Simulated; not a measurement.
## Levels of theory for the phonons of SnS2 (Berndtite-2T, P-3m1)

Aim: how much do the phonons of SnS2 (Berndtite-2T, P-3m1) hang on the functional and the potentials, and what does each cost?

Method: DFT PBEsol, scalar-relativistic, plane waves, PAW; PAW set soft_1, in the first sound run; inputs show where later runs differ.

**Measured values to reproduce.**

For SnS2, 2H-SnS2 (trigonal, CdI2 type) (bulk 2H-SnS2 from literature), “Low-Frequency Raman Spectroscopy of Few-Layer 2H-SnS2” (2018, arxiv:1807.02214) quotes earlier work: Raman mode (Eg, bulk) 205.5 cm⁻¹ [literature value quoted in the introduction]; Raman mode (A1g, bulk) 315 cm⁻¹ [literature value quoted in the introduction].

Most raw output is cut from this account.

The database entry behind the starting cell differs from later determinations by our own check (c about 0.5 % short), so it need not match the best structure at ambient conditions.

In doubt: the program warns that the response may not be converged on this k-mesh (steps 4, 6), which bears on the force constants and all frequencies.

**1. Set-up**

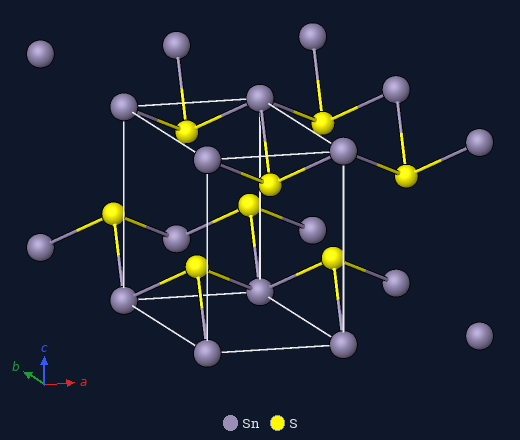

The starting structure, seen from a free direction (tin purple, sulfur yellow). 2×2×1 cells are drawn. Bonds to atoms that aren't drawn are left out. Some periodic images of atoms are drawn too.

**2. Relaxation**

Harmonic phonons are second derivatives at a point where the forces vanish, and they are wanted at zero stress, so atoms and cell are relaxed first.

File input.yaml:

```yaml
crystal:
  lattice:
    - [3.639, 0.0, 0.0]
    - [-1.8195, 3.1514664444, 0.0]
    - [0.0, 0.0, 5.868]
  atoms:
    - { symbol: Sn, position: [0.0, 0.0, 0.0] }
    - { symbol: S, position: [0.3333333333, 0.6666666667, 0.25] }
    - { symbol: S, position: [0.6666666667, 0.3333333333, 0.75] }
kpoints:
  mp_grid: { grid: [9, 9, 4] }
hamiltonian:
  xc: pbesol
  pseudopotentials: { kind: paw, paw: { folder: soft_1 }, xc_functional: pbe }
scf:
  occupations: { method: gaussian, width: 0.02 }
output:
  forces: true
  stress: true
  eigenvalues: true
  write_density: true
  write_potential: true
  elf: true
  volumetric_format: npy
relax:
  adjacent_minimum: "off"
  f_tol: 0.005
  max_steps: 80
  cell: { stress_tol: 0.05 }
```

The run is started by

```console
dft run input.yaml --threads 4 --pin off --max-ram 16384MiB --backend cpu --events-out ev --progress --plain --runs-dir out
```

Wall time 3.1 s (4 threads of Intel Xeon 6975P-C (Granite Rapids), shared host); peak memory 0.46 GiB; 11 s of CPU time.

Step by step:

| step | energy less that of the first step (eV) | largest force component (eV/Å) | pressure (GPa) | volume (Å³) |
| --- | --- | --- | --- | --- |
| 1 | 0.0000 | 0.0997 | 1.16 | 67.30 |
| 2 | -0.0038 | 0.0167 | -0.35 | 69.29 |
| 3 | -0.0049 | 0.0370 | -0.12 | 69.14 |
| 4 | -0.0054 | 0.0004 | 0.08 | 69.48 |
| 5 | -0.0056 | 0.0039 | 0.05 | 69.87 |
| 6 | -0.0056 | 0.0007 | 0.01 | 70.02 |
| 7* | -0.0059 | 0.0007 | 0.01 | 70.02 |

Relaxation steps marked * repeat the geometry before them on a plane-wave basis chosen anew for their cell, so energy and pressure can jump there.

The run keeps the 12 symmetry operations that it works with, so distortions that break them were not tested.

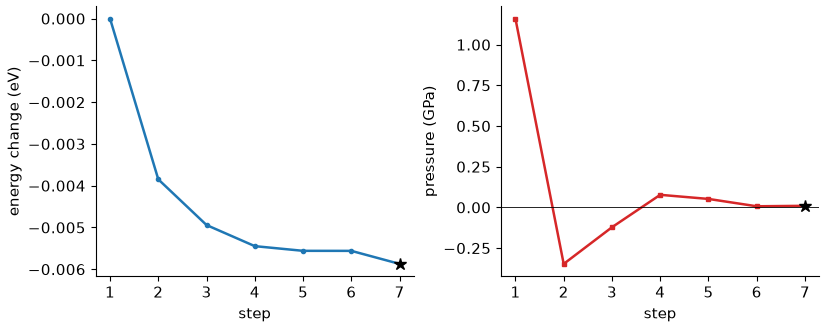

Energy and pressure along the relaxation. Stars mark steps on a basis chosen anew.

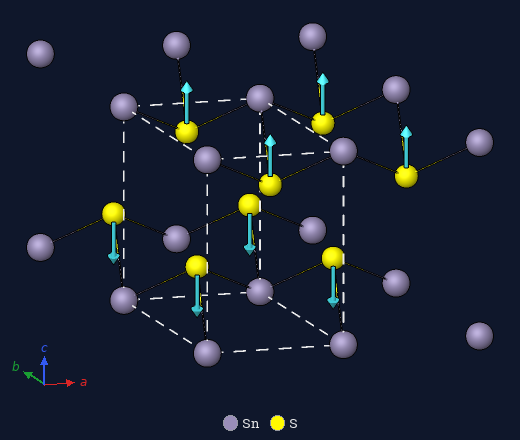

Displacements in the relaxation, exaggerated, measured against the changing cell; the longest in the cell stands for 0.04 Å. Bonds to atoms that aren't drawn are left out. 2×2×1 cells are drawn. Some periodic images of atoms are drawn too.

| conventional cell, symmetrised | before | after | change |
| --- | --- | --- | --- |
| a (Å) | 3.639 | 3.651 | +0.3 % |
| b (Å) | 3.639 | 3.651 | +0.3 % |
| c (Å) | 5.868 | 6.066 | +3.4 % |
| volume (Å³/atom) | 22.43 | 23.34 | +4.1 % |

The atoms that moved most (Å, as changes of fractional coordinates times the final cell):

| atom | dx | dy | dz | length |
| --- | --- | --- | --- | --- |
| S2 | 0.000 | 0.000 | -0.043 | 0.043 |
| S3 | 0.000 | 0.000 | 0.043 | 0.043 |

Final coordinates:

```xyz
3
Lattice="3.6509 0.0000 0.0000 -1.8254 3.1618 0.0000 0.0000 0.0000 6.0662" Properties=species:S:1:pos:R:3 pbc="T T T"
Sn    0.0000    0.0000    0.0000
S     0.0000    2.1078    1.4739
S     1.8254    1.0539    4.5924
```

Numbers from this step:

```yaml
pressure: 0.009788 GPa
gap_on_the_k_mesh: 1.467 eV
volume_per_atom: 23.34 Å³
direct_gap_on_mesh: 1.800 eV
```

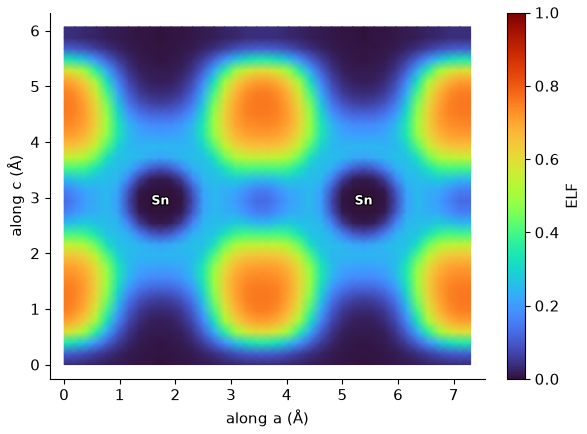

ELF in the ac plane at fractional y = 0.000, with atoms of Sn within 0.2 Å of it. It is the smooth field of the valence electrons, not physical close to the nuclei. The map starts off the cell's origin, so that atoms lie inside it.

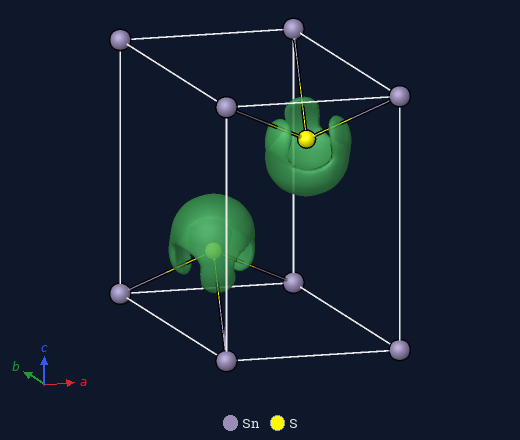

Surface of ELF = 0.85. Bonds to atoms that aren't drawn are left out.

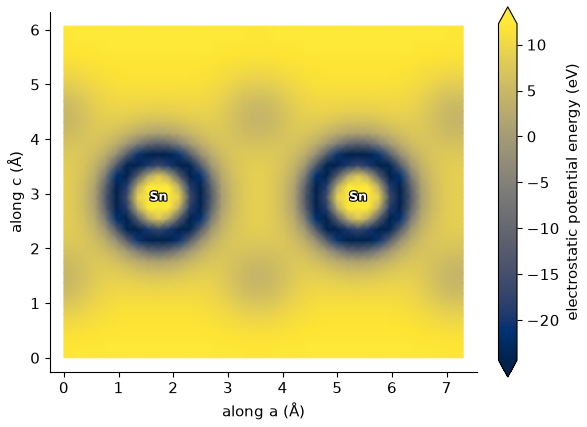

Electrostatic potential energy in the ac plane at fractional y = 0.000, with atoms of Sn within 0.2 Å of it. With pseudopotentials it is smooth inside the atoms' cores, unlike the true potential. The map starts off the cell's origin, so that atoms lie inside it.

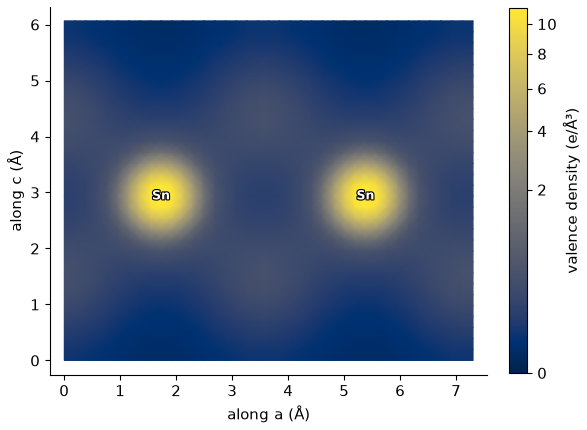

Valence density in the ac plane at fractional y = 0.000, with atoms of Sn within 0.2 Å of it. It is the smooth field of the valence electrons, not physical close to the nuclei. The map starts off the cell's origin, so that atoms lie inside it. The colour scale is stretched toward low values.

In this step the volume went from 22.43 to 23.34 Å³/atom.

**3. Tight relaxation, k-mesh 9×9×4**

Phonons need a cell at rest on their own settings, so the relaxation is repeated with tight tolerances on forces and stress, using the mesh and the filling of the phonon run that follows.

input.yaml, the sections that differ from step 2:

```yaml
crystal:
  lattice:
    - [3.6508985092, 0.0, 0.0]
    - [-1.8254492546, 3.1617708556, 0.0]
    - [0.0, 0.0, 6.0662458575]
  atoms:
    - { symbol: Sn, position: [0.0, 0.0, 0.0] }
    - { symbol: S, position: [0.3333333333, 0.6666666667, 0.2429611118] }
    - { symbol: S, position: [0.6666666667, 0.3333333333, 0.7570388882] }
scf:
  occupations: { method: fixed }
output:
  forces: true
  stress: true
  eigenvalues: true
relax:
  adjacent_minimum: "off"
  f_tol: 0.001
  max_steps: 60
  cell: { stress_tol: 0.01 }
# kpoints, hamiltonian: as in step 2
```

The job ended after 1.5 s (4 threads; peak memory 0.45 GiB).

Little changed from the start: no atom moved by 0.005 Å and no cell edge by 0.1 %.

Numbers from this step:

```yaml
pressure: -0.001909 GPa
gap_on_the_k_mesh: 1.468 eV
volume_per_atom: 23.35 Å³
```

The largest force component left is 0.092 meV/Å and the pressure is -0.002 GPa, within the tolerances set. The cell now holds 23.35 Å³/atom.

**4. A first phonon run**

The phonons are first tried on the mesh that the gap suggested.

input.yaml, the sections that differ from step 3:

```yaml
crystal:
  lattice:
    - [3.6511339377, 0.0, 0.0]
    - [-1.8255669688, 3.1619747427, 0.0]
    - [0.0, 0.0, 6.0675352681]
  atoms:
    - { symbol: Sn, position: [0.0, 0.0, 0.0] }
    - { symbol: S, position: [0.3333333333, 0.6666666667, 0.2429093971] }
    - { symbol: S, position: [0.6666666667, 0.3333333333, 0.7570906029] }
output:
  eigenvalues: true
phonons:
  method: dfpt
  dielectric: true
  rigid_motions: translations
  raman: true
# kpoints, hamiltonian, scf: as in step 3
# relax: removed
```

Elapsed: 2.6 min, on 4 threads; peak memory 2.5 GiB.

This step gave:

| Quantity | Value |
| --- | --- |
| sum-rule residual before enforcement | 6.02e-5 eV/Å² |
| miss of the charge sum rule | 0.01194 e |
| estimated error of the dielectric tensor | 0.04322 |
| estimated error of the Born charges | 0.05376 e |
| point group | -3m |
| highest optical mode at the zone centre (no LO-TO term) | 339.0 cm⁻¹ |
| lowest optical zone-centre mode | 200 cm⁻¹ |
| mean high-frequency dielectric constant | 7.477 |
| largest Born charge (third of the trace) | 3.811 e |
| mean static dielectric constant | 14.07 |
| top of the zone-centre spectrum with the field | 351 cm⁻¹ |

The highest optical mode at Γ without the field comes at 339.0 cm⁻¹, but the log warns of the mesh: “the force constants stand on the 9×9×4 k-mesh, whose period is 10.78 times the interband length at k = (0.0000, 0.0000, 0.0000), direct gap 2.000 eV, under 14: take them and everything formed from them as unconverged”.

**5. Relaxing to small forces for the phonons, k-mesh 12×12×6**

The k mesh is raised to 12×12×6 since a zone-centre run on the first mesh warned that it was too coarse for the force constants, and the cell is relaxed again on it.

input.yaml, the sections that differ from step 4:

```yaml
kpoints:
  mp_grid: { grid: [12, 12, 6] }
output:
  forces: true
  stress: true
  eigenvalues: true
  write_density: true
  write_potential: true
  elf: true
  volumetric_format: npy
relax:
  adjacent_minimum: "off"
  f_tol: 0.001
  max_steps: 60
  cell: { stress_tol: 0.01 }
# crystal, hamiltonian, scf: as in step 4
# phonons: removed
```

Elapsed: 2.2 s, on 4 threads; peak memory 0.49 GiB.

Little changed from the start: no atom moved by 0.005 Å and no cell edge by 0.1 %.

Numbers from this step:

- pressure: -0.002247 GPa
- gap on the k-mesh: 1.436 eV
- direct gap on mesh: 1.831 eV

The largest force component left is 0.17 meV/Å and the pressure is -0.002 GPa, within the tolerances set. The cell now holds 23.35 Å³/atom.

**6. Phonons at this level, k-mesh 12×12×6, task phonons by linear response**

Phonons at the base level, against which the other rungs are read.

input.yaml, the sections that differ from step 5:

```yaml
output:
  eigenvalues: true
phonons:
  method: dfpt
  dielectric: true
  rigid_motions: translations
  raman: true
# crystal, kpoints, hamiltonian, scf: as in step 5
# relax: removed
```

It took 2.9 min on 4 threads; peak memory 2.7 GiB.

This step gave:

```yaml
sum_rule_residual_before_enforcement: 6.87e-5 eV/Å²
miss_of_the_charge_sum_rule: 0.01195 e
estimated_error_of_the_dielectric_tensor: 0.03675
estimated_error_of_the_born_charges: 0.03948 e
lowest_optical_zone_centre_mode: 200.1 cm⁻¹
top_of_the_zone_centre_spectrum_with_the_field: 351.0 cm⁻¹
```

Without the LO-TO term. Patterns of degenerate modes are one choice out of their space. The modes at Γ (shares of kinetic energy by element, %):

| mode | frequency (cm⁻¹) | symmetry | Sn % | S % |
| --- | --- | --- | --- | --- |
| 1 | 0.0 | acoustic | 65 | 35 |
| 2 | 0.0 | acoustic | 65 | 35 |
| 3 | 0.0 | acoustic | 65 | 35 |
| 4 | 200.1 | Eg | 0 | 100 |
| 5 | 200.1 | Eg | 0 | 100 |
| 6 | 204.0 | Eu | 35 | 65 |
| 7 | 204.0 | Eu | 35 | 65 |
| 8 | 303.8 | A1g | 0 | 100 |
| 9 | 339.0 | A2u | 35 | 65 |

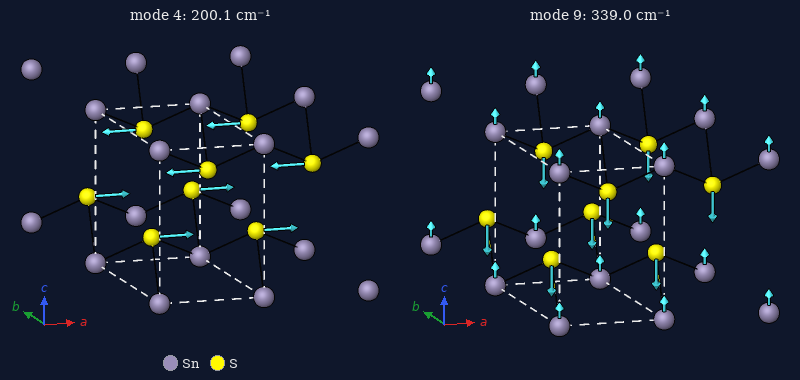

Displacement patterns of modes 4 and 9 at Γ; arrows are exaggerated. Bonds to atoms that aren't drawn are left out. 2×2×1 cells are drawn. Some periodic images of atoms are drawn too.

Optical modes at the zone centre, without and with the macroscopic field of the longitudinal modes; each column is sorted by frequency, so a row need not hold one and the same mode. Modes with and without the field, by row:

| rank among optical modes | no field (cm⁻¹) | q along (1, 0, 0) (cm⁻¹) | q along (0, 0, 1) (cm⁻¹) |
| --- | --- | --- | --- |
| 1 | 200.1 | 200.1 | 200.1 |
| 2 | 200.1 | 200.1 | 200.1 |
| 3 | 204 | 204 | 204 |
| 4 | 204 | 299.2 | 204 |
| 5 | 303.8 | 303.8 | 303.8 |
| 6 | 339 | 339 | 351 |

High-frequency dielectric tensor:

```
8.41 0.00 0.00
0.00 8.41 0.00
0.00 0.00 5.60
```

Born charge (rows field, columns displacement) (e), principal values of the symmetric part by kind of site:

| atom | atoms with these values | low | middle | high | mean |
| --- | --- | --- | --- | --- | --- |
| Sn1 | 1 | 1.66 | 4.89 | 4.89 | 3.81 |
| S2 | 2 | -2.44 | -2.44 | -0.83 | -1.91 |

In full for S2:

```
-2.44  0.00  0.00
 0.00 -2.44  0.00
 0.00  0.00 -0.83
```

Transverse modes. Infrared lines, with heights relative to the strongest:

| position (cm⁻¹) | label | relative intensity |
| --- | --- | --- |
| 200 | Eg | 0.0 |
| 204 | Eu | 100 |
| 304 | A1g | 0.0 |
| 339 | A2u | 5.7 |

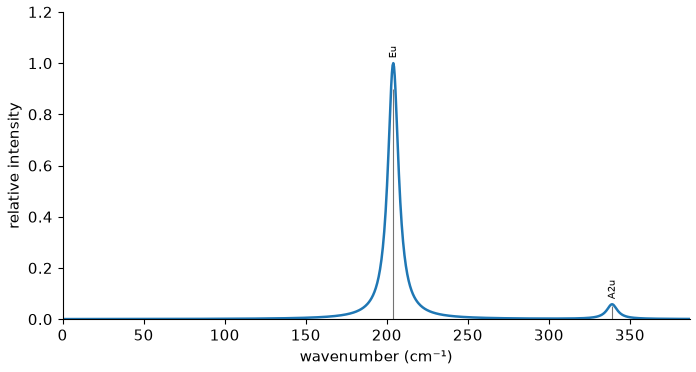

The infrared spectrum, broadened with Lorentzians of width 8 cm⁻¹; bars mark the lines.

Activity x (w_L - w)^4 (n + 1)/w, 532 nm, 300 K; the tensors are static ones, while 532 nm light lies above the computed direct gap, where resonance would change the heights; modes without the macroscopic field alone. Lines of the Raman spectrum (strongest = 100):

| position (cm⁻¹) | label | relative intensity |
| --- | --- | --- |
| 200 | Eg | 0.8 |
| 204 | Eu | 0.0 |
| 304 | A1g | 100 |
| 339 | A2u | 0.0 |

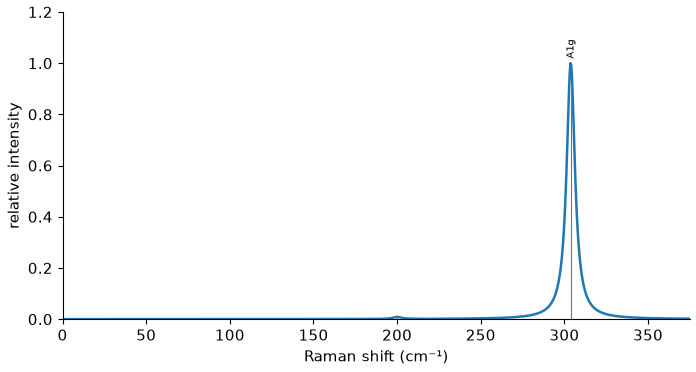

The Raman spectrum, broadened with Lorentzians of width 6 cm⁻¹; bars mark the lines.

The highest optical mode at Γ without the field is now 339.0 cm⁻¹, -0.0 cm⁻¹ against the first mesh.

The log warns of the k mesh: “the force constants stand on the 12×12×6 k-mesh, whose period is 13.79 times the interband length at k = (0.0000, 0.0000, 0.0000), direct gap 2.000 eV, under 14: take them and everything formed from them as unconverged”.

**7. Relaxation at the next level, k-mesh 12×12×6, level LDA, PAW; PAW set soft 1**

LDA is the simplest rung. It overbinds, so a smaller cell is to be expected. The cell is relaxed at this level first, starting from the base cell; the level goes from PBEsol, PAW; PAW set soft_1 to LDA, PAW; PAW set soft_1.

This step: DFT LDA, scalar-relativistic, plane waves, PAW; PAW set soft_1.

input.yaml, the sections that differ from step 6:

```yaml
hamiltonian:
  xc: lda
  pseudopotentials: { kind: paw, paw: { folder: soft_1 }, xc_functional: pbe }
output:
  forces: true
  stress: true
  eigenvalues: true
relax:
  adjacent_minimum: "off"
  f_tol: 0.001
  max_steps: 60
  cell: { stress_tol: 0.01 }
# crystal, kpoints, scf: as in step 6
# phonons: removed
```

Elapsed: 6.1 s, on 4 threads; peak memory 0.48 GiB.

Relaxation path:

| step | energy less that of the first step (eV) | largest force component (eV/Å) | pressure (GPa) | volume (Å³) |
| --- | --- | --- | --- | --- |
| 1 | 0.0000 | 0.1080 | -1.79 | 70.05 |
| 2 | -0.0136 | 0.0385 | 0.63 | 65.85 |
| 3 | -0.0220 | 0.0505 | 0.35 | 65.78 |
| 4 | -0.0242 | 0.0084 | 0.09 | 65.01 |
| 5 | -0.0242 | 0.0030 | -0.03 | 65.17 |
| 6 | -0.0242 | 0.0001 | 0.00 | 65.13 |
| 7* | -0.0235 | 0.0000 | 0.00 | 65.13 |

Relaxation steps marked * repeat the geometry before them on a plane-wave basis chosen anew for their cell, so energy and pressure can jump there.

Forces are held to the 12 operations that the run works with; a distortion that breaks them can't arise in this run.

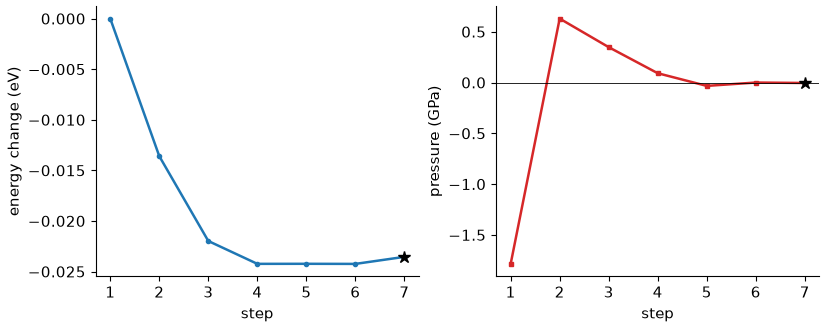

Energy and pressure along the relaxation. Stars mark steps on a basis chosen anew.

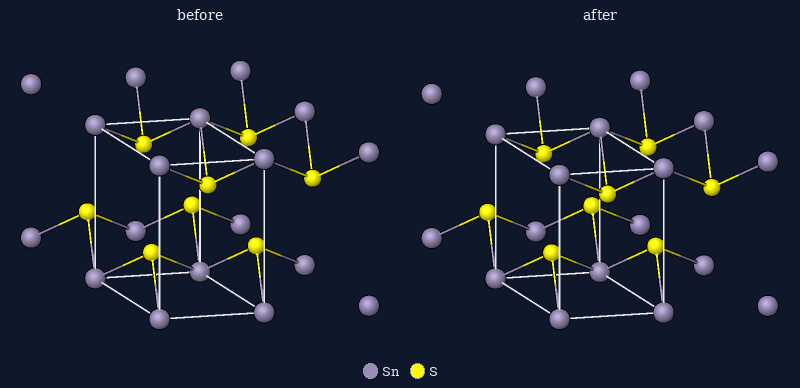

Before and after, at one scale. Bonds to atoms that aren't drawn are left out.

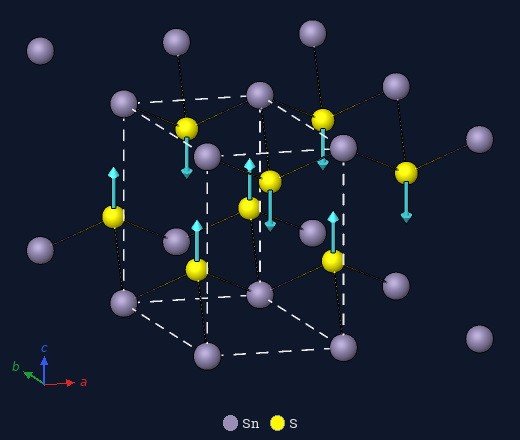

Displacements in the relaxation, exaggerated, measured against the changing cell; the longest in the cell stands for 0.08 Å. Bonds to atoms that aren't drawn are left out. 2×2×1 cells are drawn. Some periodic images of atoms are drawn too.

| conventional cell, symmetrised | before | after | change |
| --- | --- | --- | --- |
| a (Å) | 3.651 | 3.632 | -0.5 % |
| b (Å) | 3.651 | 3.632 | -0.5 % |
| c (Å) | 6.068 | 5.702 | -6.0 % |
| volume (Å³/atom) | 23.35 | 21.71 | -7.0 % |

The atoms that moved most (Å, as changes of fractional coordinates times the final cell):

| atom | dx | dy | dz | length |
| --- | --- | --- | --- | --- |
| S3 | 0.000 | 0.000 | -0.082 | 0.082 |
| S2 | 0.000 | 0.000 | 0.082 | 0.082 |

Final coordinates:

```xyz
3
Lattice="3.6317 0.0000 0.0000 -1.8158 3.1451 0.0000 0.0000 0.0000 5.7023" Properties=species:S:1:pos:R:3 pbc="T T T"
Sn    0.0000    0.0000    0.0000
S     0.0000    2.0968    1.4668
S     1.8158    1.0484    4.2354
```

Numbers from this step:

| Quantity | Value |
| --- | --- |
| pressure | -0.004582 GPa |
| gap on the k-mesh | 1.048 eV |
| volume per atom | 21.71 Å³ |
| direct gap on mesh | 1.576 eV |

The volume is 21.71 Å³/atom, -7.0 % against the base level.

[end of part 1 of 2]

[Logs are printed without paths, hosts, clocks, repeated set-up lines and the standing remarks that a program may print on its own settings, such as how far it seeks lower states.]

[Hosts, paths, dates, database ids (printed as entryN), source tags and the programs' standing remarks are cut or masked in the printed files.]
